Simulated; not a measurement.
**Charge state 0 of Zn_i (4-fold void) in ZnSe (F-43m)**

How does the lattice of ZnSe (F-43m) respond to Zn_i (4-fold void) at charge 0, and which states lie at the filling edge? The model is a cell of 54 host atoms with 1 Zn put in.

Calculated with an electronic-structure code; plane-wave PAW DFT, r2SCAN; relaxation and single points of a defect supercell.

### 1. Set-up

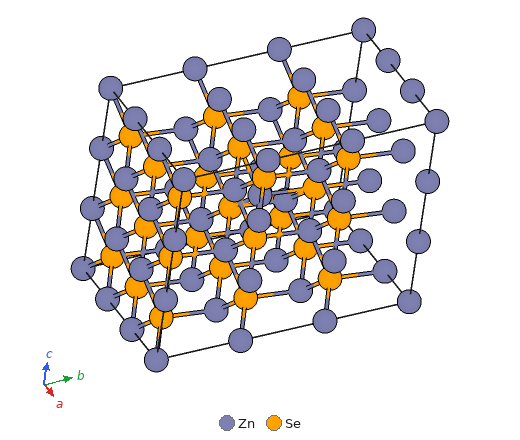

The cell as given, slightly off an axis (zinc blue, selenium orange). Bonds to atoms that aren't drawn are left out. Some periodic images of atoms are drawn too.

The cell holds 55 atoms: 28 Zn and 27 Se. Cell: a = 12.017 Å, b = 12.017 Å, c = 12.017 Å, α = 60.0°, β = 60.0°, γ = 60.0°. It derives from ZnSe (space group F-43m). Nearest the centre at fractional (0.167, 0.833, 0.833): Zn55 at 0.00 Å, Se36 at 2.45 Å, Se18 at 2.45 Å, Se6 at 2.45 Å, Se14 at 2.45 Å, Zn35 at 2.83 Å, Zn31 at 2.83 Å, Zn23 at 2.83 Å.

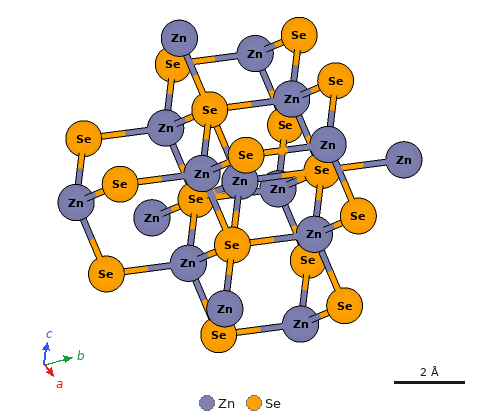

The atoms within 5 Å of the centre.

The host's dielectric constants go in as inputs: 7.48 for the electrons alone, 10.54 with the ions, computed on the host (DFPT, PBEsol, on the r2SCAN cell), and a cell off the functional's own equilibrium shifts the ionic part.

The cell's shortest repeat is 12.0 Å.

### 2. Relaxation, r2SCAN

Random displacements of about 0.05 Å break the site symmetry at the start, so that the relaxation can reach a distorted minimum if there is one. Forces are taken at one point at (¼, ¼, ¼).

Input file q0.relax/input.yaml:

```yaml
crystal:
  lattice:
    - [0.0, 8.4973275, 8.4973275]
    - [8.4973275, 0.0, 8.4973275]
    - [8.4973275, 8.4973275, 0.0]
  atoms:
    - { symbol: Zn, position: [0.0, 0.0, 0.0] }
    - { symbol: Se, position: [0.08333333, 0.08333333, 0.08333333] }
    - { symbol: Zn, position: [0.0, 0.0, 0.33333333] }
    - { symbol: Se, position: [0.08333333, 0.08333333, 0.41666667] }
    - { symbol: Zn, position: [0.0, 0.0, 0.66666667] }
    - { symbol: Se, position: [0.08333333, 0.08333333, 0.75] }
    - { symbol: Zn, position: [0.0, 0.33333333, 0.0] }
    - { symbol: Se, position: [0.08333333, 0.41666667, 0.08333333] }
    - { symbol: Zn, position: [0.0, 0.33333333, 0.33333333] }
    - { symbol: Se, position: [0.08333333, 0.41666667, 0.41666667] }
    - { symbol: Zn, position: [0.0, 0.33333333, 0.66666667] }
    - { symbol: Se, position: [0.08333333, 0.41666667, 0.75] }
    - { symbol: Zn, position: [0.0, 0.66666667, 0.0] }
    - { symbol: Se, position: [0.08333333, 0.75, 0.08333333] }
    - { symbol: Zn, position: [0.0, 0.66666667, 0.33333333] }
    - { symbol: Se, position: [0.08333333, 0.75, 0.41666667] }
    - { symbol: Zn, position: [0.0, 0.66666667, 0.66666667] }
    - { symbol: Se, position: [0.08333333, 0.75, 0.75] }
    - { symbol: Zn, position: [0.33333333, 0.0, 0.0] }
    - { symbol: Se, position: [0.41666667, 0.08333333, 0.08333333] }
    - { symbol: Zn, position: [0.33333333, 0.0, 0.33333333] }
    - { symbol: Se, position: [0.41666667, 0.08333333, 0.41666667] }
    - { symbol: Zn, position: [0.33333333, 0.0, 0.66666667] }
    - { symbol: Se, position: [0.41666667, 0.08333333, 0.75] }
    - { symbol: Zn, position: [0.33333333, 0.33333333, 0.0] }
    - { symbol: Se, position: [0.41666667, 0.41666667, 0.08333333] }
    - { symbol: Zn, position: [0.33333333, 0.33333333, 0.33333333] }
    - { symbol: Se, position: [0.41666667, 0.41666667, 0.41666667] }
    - { symbol: Zn, position: [0.33333333, 0.33333333, 0.66666667] }
    - { symbol: Se, position: [0.41666667, 0.41666667, 0.75] }
    - { symbol: Zn, position: [0.33333333, 0.66666667, 0.0] }
    - { symbol: Se, position: [0.41666667, 0.75, 0.08333333] }
    - { symbol: Zn, position: [0.33333333, 0.66666667, 0.33333333] }
    - { symbol: Se, position: [0.41666667, 0.75, 0.41666667] }
    - { symbol: Zn, position: [0.33333333, 0.66666667, 0.66666667] }
    - { symbol: Se, position: [0.41666667, 0.75, 0.75] }
    - { symbol: Zn, position: [0.66666667, 0.0, 0.0] }
    - { symbol: Se, position: [0.75, 0.08333333, 0.08333333] }
    - { symbol: Zn, position: [0.66666667, 0.0, 0.33333333] }
    - { symbol: Se, position: [0.75, 0.08333333, 0.41666667] }
    - { symbol: Zn, position: [0.66666667, 0.0, 0.66666667] }
    - { symbol: Se, position: [0.75, 0.08333333, 0.75] }
    - { symbol: Zn, position: [0.66666667, 0.33333333, 0.0] }
    - { symbol: Se, position: [0.75, 0.41666667, 0.08333333] }
    - { symbol: Zn, position: [0.66666667, 0.33333333, 0.33333333] }
    - { symbol: Se, position: [0.75, 0.41666667, 0.41666667] }
    - { symbol: Zn, position: [0.66666667, 0.33333333, 0.66666667] }
    - { symbol: Se, position: [0.75, 0.41666667, 0.75] }
    - { symbol: Zn, position: [0.66666667, 0.66666667, 0.0] }
    - { symbol: Se, position: [0.75, 0.75, 0.08333333] }
    - { symbol: Zn, position: [0.66666667, 0.66666667, 0.33333333] }
    - { symbol: Se, position: [0.75, 0.75, 0.41666667] }
    - { symbol: Zn, position: [0.66666667, 0.66666667, 0.66666667] }
    - { symbol: Se, position: [0.75, 0.75, 0.75] }
    - { symbol: Zn, position: [0.166667, 0.833333, 0.833333] }
  host:
    repeats: [3, 3, 3]
    atoms:
      - { symbol: Zn, position: [0.0, 0.0, 0.0] }
      - { symbol: Se, position: [0.25, 0.25, 0.25] }
basis:
  ecutwfc: 500
  xc_grid: 2
hamiltonian:
  xc: r2scan
  pseudopotentials: { kind: paw, paw: { folder: soft_1 } }
kpoints:
  mp_grid: { grid: [1, 1, 1], shift: [0.25, 0.25, 0.25] }
scf:
  occupations: { method: fixed }
  max_iter: 60
output:
  forces: true
  charged_corrections:
    epsilon: 7.48
    static_epsilon: 10.54
    defect_position: [0.166667, 0.833333, 0.833333]
relax:
  f_tol: 0.02
  max_steps: 80
  random_displacement: { amplitude: 0.05, seed: 2953 }
checkpoint:
  write: "../q0.relax.run"
  compress: false
  write_wavefunctions: true
  write_every: 100000
```

Command:

```console
dft run input.yaml --threads 5 --pin off --max-ram 37683MiB --backend cuda --events-out ev --progress --plain --runs-dir out
```

Numbers of over 12 decimals in the logs are rounded to 6 here.

The program printed:

```text
[... repeated set-up lines and file paths are left out, and long positions are rounded to six places ...]
Engine: dft, x86_64-unknown-linux-gnu
Pseudopotentials: kind: paw
Pseudopotential: Zn, paw, valence charge 12, recommended cutoff 500 eV (meta_gga), soft_1/Zn.paw
Pseudopotential: Se, paw, valence charge 16, recommended cutoff 500 eV (meta_gga), soft_1/Se.paw
Functional definition: r2SCAN
  parameter k0 = 0.174
  parameter k1 = 0.065
  parameter a1 = 4.9479
  exchange = r2scan_x(k0 = k0, k1 = k1, a1 = a1)
  correlation = r2scan_c
device memory: the entry about to start is reckoned to put 6.7 GiB on a device that reports 78.6 GiB free
GPU FFT provider: cuFFT
GPU libraries: cuBLAS 13.8.2, cuFFT 12.4.0, cuSOLVER 12.3.4
Crystal: 55 atoms, lattice volume = 1227.092 Å³
Basis set: ecut = 500 eV, 30923 PW (Γ), exchange–correlation on 180×180×180 points (8 copies of the dense FFT grid, shifted against one another)
Bands: 461, of which v1, the nominal top of the filled ones, is band 384 counted from 1 (383 counted from 0)
Symmetry: 1 space group operations
k-points: 1
Non-local potential: Zn, projectors of the file, l = 0: 2, l = 1: 2, l = 2: 3, l = 3: 1
Non-local potential: Se, projectors of the file, l = 0: 2, l = 1: 2, l = 2: 3, l = 3: 1
PAW form: soft (Blöchl's): semilocal exchange-correlation on the pseudo side does not see the compensation charge
PAW frozen core: Zn, regenerated for the run's functional (the file was generated under x = pbe(κ = 0.804, μ = 0.219515), c = pbe(β = 0.066725))
PAW frozen core: Se, regenerated for the run's functional (the file was generated under x = pbe(κ = 0.804, μ = 0.219515), c = pbe(β = 0.066725))
PAW one-centre angular grid: Zn, 590 points (default); XC on 160 Gauss nodes
PAW one-centre angular grid: Se, 590 points (default); XC on 160 Gauss nodes
Initial density: superposition of atomic densities (chi_scale 0.1, normalization cell, long waves kept (reshape's long-wave potential 0.18 eV rms))
Initial wavefunctions: pseudopotential atomic-orbital guess
GPU buffer pool allocated for 729000 grid points (all kernels)
GPU transforms: local potential and band sums: pruned to the plane-wave sphere, on 90×90×90
Functional: x = r2scan, c = r2scan; τ floored in thin density (d = 2e-4 eV/Å³)
SCF iter   1: F=—  HF=-241076.655284 eV  |F-HF|=—  |Δ(HF+E_count)|=         —  Δρ=7.28e-2  dr2=3.86e1  dr2_τ=1.77e-1  ethr=3.10e-3  ⟨swp⟩=5.0  Hψ=1566  notcnv=0  defer=75
preconditioner: auto → Resta (q_TF=auto, 2.523 Å⁻¹)  ε∞=4.4  [insulator: Δε(μ)=0.844 eV  Ē_g=12.796 eV  n_scr=330 (ndim 8)  ℏωp=23.7 eV  f_vac=0.057  ε∞_Penn≈4.4]
SCF iter   2: F=—  HF=-241068.184920 eV  |F-HF|=—  |Δ(HF+E_count)|=    8.47e0  Δρ=1.94e-2  dr2=3.35e0  dr2_τ=6.73e-2  ethr=3.10e-3  ⟨swp⟩=3.0  Hψ=741  notcnv=0  defer=74
SCF iter   3: F=—  HF=-241067.275842 eV  |F-HF|=—  |Δ(HF+E_count)|=   9.09e-1  Δρ=1.39e-2  dr2=1.67e0  dr2_τ=1.13e-2  ethr=4.37e-4  ⟨swp⟩=2.0  Hψ=739  notcnv=0  defer=72
SCF iter   4: F=—  HF=-241067.239742 eV  |F-HF|=—  |Δ(HF+E_count)|=   3.61e-2  Δρ=4.94e-3  dr2=1.97e-1  dr2_τ=1.59e-3  ethr=2.17e-4  ⟨swp⟩=3.0  Hψ=617  notcnv=0  defer=75
SCF iter   5: F=—  HF=-241067.302054 eV  |F-HF|=—  |Δ(HF+E_count)|=   6.23e-2  Δρ=1.52e-3  dr2=2.14e-2  dr2_τ=3.61e-4  ethr=2.56e-5  ⟨swp⟩=2.0  Hψ=736  notcnv=0  defer=75
SCF iter   6: F=—  HF=-241067.301027 eV  |F-HF|=—  |Δ(HF+E_count)|=   1.03e-3  Δρ=9.43e-4  dr2=6.15e-3  dr2_τ=6.33e-5  ethr=2.79e-6  ⟨swp⟩=3.0  Hψ=861  notcnv=0  defer=75
SCF iter   7: F=—  HF=-241067.300062 eV  |F-HF|=—  |Δ(HF+E_count)|=   9.65e-4  Δρ=3.16e-4  dr2=9.80e-4  dr2_τ=1.13e-5  ethr=8.01e-7  ⟨swp⟩=2.0  Hψ=613  notcnv=0  defer=75
SCF iter   8: F=—  HF=-241067.300739 eV  |F-HF|=—  |Δ(HF+E_count)|=   6.77e-4  Δρ=1.14e-4  dr2=1.31e-4  dr2_τ=1.23e-6  ethr=1.28e-7  ⟨swp⟩=2.0  Hψ=669  notcnv=0  defer=75
SCF iter   9: F=—  HF=-241067.300725 eV  |F-HF|=—  |Δ(HF+E_count)|=   1.48e-5  Δρ=5.35e-5  dr2=1.71e-5  dr2_τ=1.88e-7  ethr=1.70e-8  ⟨swp⟩=2.0  Hψ=753  notcnv=0  defer=75
SCF iter  10: F=-241067.300729 eV  HF=-241067.300733 eV  |F-HF|=4.61e-6  |Δ(HF+E_count)|=   8.55e-6  Δρ=2.64e-5  dr2=4.17e-6  dr2_τ=5.76e-8  ethr=1.30e-9  ⟨swp⟩=4.0  Hψ=1454  notcnv=0
SCF 1 converged in 10 iterations: F = -241067.300729 eV  dr2 = 4.17e-6
  greatest PAW one-centre occupation: 1.000 electrons in one spin orbital (limit 2), on the Se atom at site 13 (counted from 0), in its partial waves of l = 2
relax step   1: F+E_penalty+E_count = -241067.30072851 eV  Δ(F+E_penalty+E_count) = +0.000e0 eV  max|allowed force component| = 9.581e-1 eV/Å  Δτ_max = 0.0000 Å  (10 SCF iters, dr2 threshold 1.00e-5 eV, accepted)
[... the SCF cycles and remarks between the steps are left out from here to the last step ...]
relax step   2: F+E_penalty+E_count = -241068.00628506 eV  Δ(F+E_penalty+E_count) = -7.056e-1 eV  max|allowed force component| = 4.152e-1 eV/Å  Δτ_max = 0.1022 Å  (7 SCF iters, dr2 threshold 5.74e-5 eV, accepted)
relax step   3: F+E_penalty+E_count = -241068.14822797 eV  Δ(F+E_penalty+E_count) = -1.419e-1 eV  max|allowed force component| = 1.198e-1 eV/Å  Δτ_max = 0.1106 Å  (8 SCF iters, dr2 threshold 1.08e-5 eV, accepted)
relax step   4: F+E_penalty+E_count = -241068.16542719 eV  Δ(F+E_penalty+E_count) = -1.720e-2 eV  max|allowed force component| = 6.621e-2 eV/Å  Δτ_max = 0.0464 Å  (7 SCF iters, dr2 threshold 1.19e-6 eV, accepted)
relax step   5: F+E_penalty+E_count = -241068.17207241 eV  Δ(F+E_penalty+E_count) = -6.645e-3 eV  max|allowed force component| = 9.171e-2 eV/Å  Δτ_max = 0.0769 Å  (9 SCF iters, accepted)
relax step   6: F+E_penalty+E_count = -241068.17664925 eV  Δ(F+E_penalty+E_count) = -4.577e-3 eV  max|allowed force component| = 1.997e-2 eV/Å  Δτ_max = 0.0403 Å  (7 SCF iters, dr2 threshold 2.57e-6 eV, accepted)
relax step   7: F+E_penalty+E_count = -241068.17664958 eV  Δ(F+E_penalty+E_count) = -3.277e-7 eV  max|allowed force component| = 2.002e-2 eV/Å  Δτ_max = 0.0000 Å  (4 SCF iters, accepted)
SCF iter   1: F=—  HF=-241068.172487 eV  |F-HF|=—  |Δ(HF+E_count)|=         —  Δρ=4.46e-4  dr2=2.26e-3  dr2_τ=2.95e-3  ethr=2.98e-6  ⟨swp⟩=5.0  Hψ=1003  notcnv=0  defer=75
SCF iter   2: F=—  HF=-241068.175123 eV  |F-HF|=—  |Δ(HF+E_count)|=   2.64e-3  Δρ=2.12e-4  dr2=2.24e-4  dr2_τ=8.13e-6  ethr=2.94e-7  ⟨swp⟩=3.0  Hψ=764  notcnv=0  defer=75
SCF iter   3: F=—  HF=-241068.175152 eV  |F-HF|=—  |Δ(HF+E_count)|=   2.95e-5  Δρ=8.04e-5  dr2=3.50e-5  dr2_τ=6.62e-7  ethr=2.92e-8  ⟨swp⟩=2.0  Hψ=773  notcnv=0  defer=72
SCF iter   4: F=—  HF=-241068.177037 eV  |F-HF|=—  |Δ(HF+E_count)|=   1.88e-3  Δρ=3.90e-5  dr2=1.06e-5  dr2_τ=1.06e-7  ethr=4.55e-9  ⟨swp⟩=2.0  Hψ=773  notcnv=0  defer=72
SCF iter   5: F=—  HF=-241068.177036 eV  |F-HF|=—  |Δ(HF+E_count)|=   1.09e-6  Δρ=1.44e-5  dr2=2.01e-6  dr2_τ=2.77e-8  ethr=1.37e-9  ⟨swp⟩=2.0  Hψ=611  notcnv=0  defer=72
SCF iter   6: F=—  HF=-241068.177036 eV  |F-HF|=—  |Δ(HF+E_count)|=   3.62e-8  Δρ=3.50e-6  dr2=2.17e-7  dr2_τ=1.74e-9  ethr=2.62e-10  ⟨swp⟩=2.0  Hψ=770  notcnv=0  defer=72
SCF iter   7: F=-241068.177036 eV  HF=-241068.177036 eV  |F-HF|=2.12e-8  |Δ(HF+E_count)|=   5.49e-8  Δρ=2.08e-6  dr2=5.29e-8  dr2_τ=4.87e-10  ethr=1.30e-11  ⟨swp⟩=4.0  Hψ=1617  notcnv=0
SCF 8 converged in 7 iterations: F = -241068.177036 eV  dr2 = 5.29e-8
relax step   8: F+E_penalty+E_count = -241068.17703573 eV  Δ(F+E_penalty+E_count) = -3.862e-4 eV  max|allowed force component| = 1.033e-2 eV/Å  Δτ_max = 0.0081 Å  (7 SCF iters, accepted)
NSCF: frozen V_eff on 1 k-points
the band table was solved once a step of the walk had ended and its energy, with any forces and stress, was formed, with the checks that follow a solve (2045 applications of the Hamiltonian). They found nothing against the state; [...]
iter 1 solved again at ethr=6.93e-12 eV; its pass at ethr=3.10e-3 eV (dr2=5.32e-8 eV) is discarded
SCF iter   1: F=—  HF=-241068.177036 eV  |F-HF|=—  |Δ(HF+E_count)|=         —  Δρ=2.08e-6  dr2=5.29e-8  dr2_τ=4.87e-10  ethr=6.93e-12  ⟨swp⟩=2.0  Hψ=1531  notcnv=0
SCF iter   2: F=-241068.177036 eV  HF=-241068.177036 eV  |F-HF|=2.91e-10  |Δ(HF+E_count)|=  6.69e-10  Δρ=1.15e-6  dr2=1.97e-8  dr2_τ=1.97e-10  ethr=6.89e-12  ⟨swp⟩=4.0  Hψ=1340  notcnv=0
SCF 9 converged in 2 iterations: F = -241068.177036 eV  dr2 = 1.97e-8
NSCF: frozen V_eff on 1 k-points
the band table was solved once a step of the walk had ended and its energy, with any forces and stress, was formed, with the checks that follow a solve (1636 applications of the Hamiltonian). They found nothing against the state; [...]
SCF converged after 2 iterations
Free energy (F): -241068.177036 eV
Harris-Foulkes:  -241068.177036 eV  (|F-HF|=2.91e-10)
Internal energy: -241068.177036 eV  (E = F + TS)
E sigma→0 (E₀):  -241068.177036 eV
Fermi energy:    8.136520 eV
--- Per-component energies (eV) ---
  E_band       = -10796.795057
  E_kinetic    = 7107.455961
  E_local      = -132494.613210  (includes V_loc(G=0)·N_el)
  E_nonlocal   = 13582.517501
  E_hartree    = 61245.479677
  E_xc         = -4141.742957
  E_vxc        = -4063.580531  (∫ρ·V_xc dr)
  E_paw        = -111485.906865  (= ΣΔE_a)
  E_vpaw       = -17622.290391  (= ΣTr[D̂ρ^β])
  E_aug_tail   = 0.001994  (compensation charges beyond the density's cutoff)
  E_vtau       = 202.755117  (kinetic-family band-sum trace: ∫τ·v_τ [+ j·A + Jᵃ·Aᵃ] dr)
  E_ewald      = -74828.607344
  E_core_change = -52.761792  (= ΣΔE_core)
  E_smearing   = -0.000000  (= −TS)
  E_closure    = 0.000000  (closes the sum)
  Σ components = -241068.177036   (vs F -241068.177036, Δ=0.00e0)
--- Forces (eV/Å), atoms counted from 1 ---
  atom   1  Zn     0.00009496     0.00127208     0.00197694
  atom   2  Se    -0.00086724     0.00089220    -0.00094258
  [... 2 atoms left out ...]
  atom   5  Zn     0.00335832    -0.00092866     0.00435590
  atom   6  Se     0.00363792    -0.00557479    -0.00900281
  [... 6 atoms left out ...]
  atom  13  Zn     0.00250048     0.00184998    -0.00158825
  atom  14  Se    -0.00054355     0.00184148    -0.00428975
  [... 3 atoms left out ...]
  atom  18  Se    -0.00585874    -0.00184143    -0.00440143
  [... 4 atoms left out ...]
  atom  23  Zn     0.00062812     0.00029175     0.00080889
  [... 7 atoms left out ...]
  atom  31  Zn     0.00159009     0.00202111     0.00100773
  [... 3 atoms left out ...]
  atom  35  Zn    -0.00326485     0.00108311     0.00121842
  atom  36  Se    -0.00421346    -0.00300543     0.00445386
  [... 18 atoms left out ...]
  atom  55  Zn     0.00002765    -0.00342167    -0.00224900
  max |Σ_I F_I| component: 4.65e-4 eV/Å
--- Band table (eV) ---
  k-point 0: bands = ["-41.2624", "-41.2442", "-41.2441", "-41.2090", [... 453 left out ...] "14.4793", "14.6101", "14.6108", "14.6377"]
--- Relaxed structure (8 steps of the walk, 8 accepted, 0 SCFs on fresh bases) ---
  F+E_penalty+E_count = -241068.17703573 eV   max|allowed force component| = 1.033e-2 eV/Å
  atoms:
    - { symbol: Zn, position: [3.177231954054269e-5, -0.001227, -0.001708] }
    - { symbol: Se, position: [0.082263, 0.082235, 0.081841] }
    [... 2 atoms left out ...]
    - { symbol: Zn, position: [-0.003150, 0.008043, 0.663628] }
    - { symbol: Se, position: [0.074081, 0.106143, 0.740507] }
    [... 6 atoms left out ...]
    - { symbol: Zn, position: [-0.003045, 0.663924, 0.007647] }
    - { symbol: Se, position: [0.073933, 0.741019, 0.105725] }
    [... 3 atoms left out ...]
    - { symbol: Se, position: [0.083790, 0.750860, 0.750436] }
    [... 4 atoms left out ...]
    - { symbol: Zn, position: [0.331816, -0.001368, 0.666708] }
    [... 7 atoms left out ...]
    - { symbol: Zn, position: [0.331674, 0.667072, -0.001669] }
    [... 3 atoms left out ...]
    - { symbol: Zn, position: [0.341023, 0.663944, 0.663628] }
    - { symbol: Se, position: [0.439227, 0.740850, 0.740629] }
    [... 18 atoms left out ...]
    - { symbol: Zn, position: [0.174213, 0.841112, 0.840704] }
```

The job ended after 13 s (1 × NVIDIA H100 80GB HBM3 with 5 threads of AMD EPYC 7R13 (Zen 3), shared host; peak memory 2.3 GiB; 19 s of CPU time).

Relaxation path:

```tsv
step	energy less that of the first step (eV)	largest force component (eV/Å)
1	0.0000	0.9581
2	-0.7056	0.4152
3	-0.8475	0.1198
4	-0.8647	0.0662
5	-0.8713	0.0917
6	-0.8759	0.0200
7	-0.8759	0.0200
8	-0.8763	0.0103
```

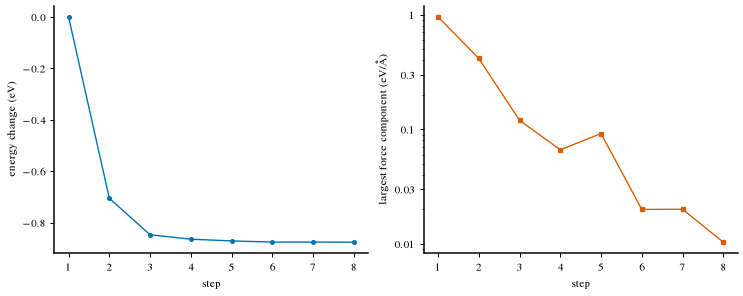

Energy and largest force along the relaxation.

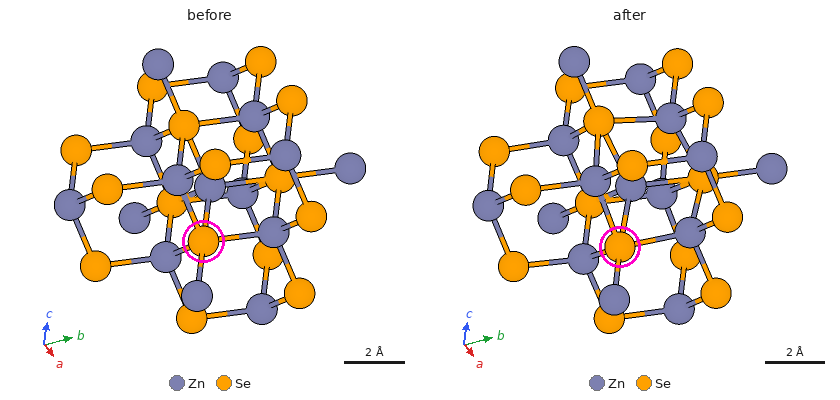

Before and after: the atoms that start within 5 Å of the centre. Se36, which moves most, is ringed if it is among them.

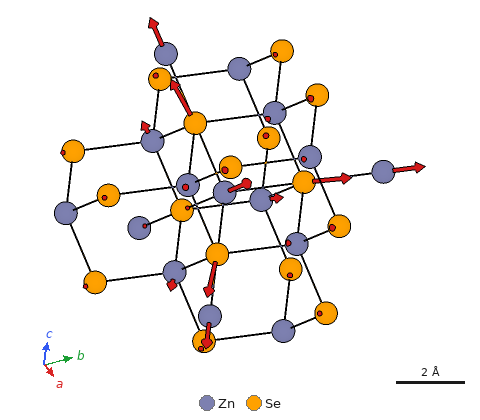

Displacements in the relaxation from the typed sites near the centre, exaggerated, the mean shift taken out; the longest in the cell stands for 0.22 Å.

The atoms that moved most (Å, from the sites as typed, ahead of the random displacement, the mean shift of all atoms taken out):

```tsv
atom	dx	dy	dz	length
Se36	-0.160	0.113	0.111	0.225
Se6	0.111	-0.159	0.112	0.224
Se14	0.112	0.111	-0.159	0.224
Zn55	0.126	0.127	0.127	0.220
Zn53	-0.104	0.102	0.103	0.178
Zn11	0.102	-0.104	0.102	0.178
Zn15	0.102	0.102	-0.104	0.177
Zn5	0.040	-0.052	0.039	0.076
```

The largest force component ends at 0.0103 eV/Å, within the tolerance of 0.02 eV/Å. The energy fell by 0.88 eV, counted from the randomly displaced start.

Neighbours of Zn55 at the end:

```tsv
atom	distance (Å)
Se36	2.612
Se14	2.612
Se6	2.612
Se18	2.658
Zn31	2.685
Zn23	2.685
Zn1	2.686
Zn35	3.013
Zn5	3.014
Zn13	3.014
```

(Continued in part 2 of 2.)

[Logs are printed without paths, hosts, clocks, repeated set-up lines and the standing remarks that a program may print on its own settings, such as how far it seeks lower states.]

[Hosts, paths, dates, database ids (printed as entryN), source tags and the programs' standing remarks are cut or masked in the printed files.]

[A defect's name tells the site on which it was built; relaxed atoms can leave that site.]

[For some hosts the program warned that the k-mesh of the response run may be too coarse for force constants and the static dielectric constant; such warnings are not shown here.]
